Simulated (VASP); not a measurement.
# Where the states of BN lie

Qingsongite (BN) (space group F4̄3m, No. 216); a = 3.613 Å. An r²SCAN calculation by VASP (16 × 16 × 16 k-points). The cell was relaxed with r²SCAN. Zero is the top of the valence band.

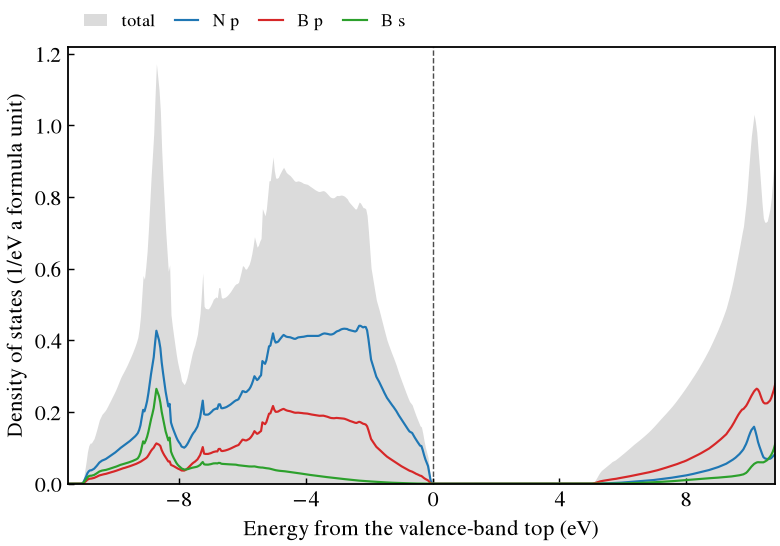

Between 0 and 4.98 eV the mesh has no states: that is the gap. The filled states reach without a break from zero down to about −11.0 eV and hold 6 electrons a formula unit; taken together they are mainly N p (about 45 %). The run's other 2 electrons a formula unit lie deeper. Gaps from r²SCAN tend to fall short of measured ones. The curves by orbital and the shares of the total count only what lies inside spheres round the atoms; the rest lies between them. BN usually takes another structure.

Cost of the run (VASP, SCF and DOS, r2SCAN, BN, 2 atoms, k-mesh 16×16×16, cutoff 520 eV): 81 s of wall time on 2 MPI ranks of AMD EPYC 7R43 (Zen 3), shared host.
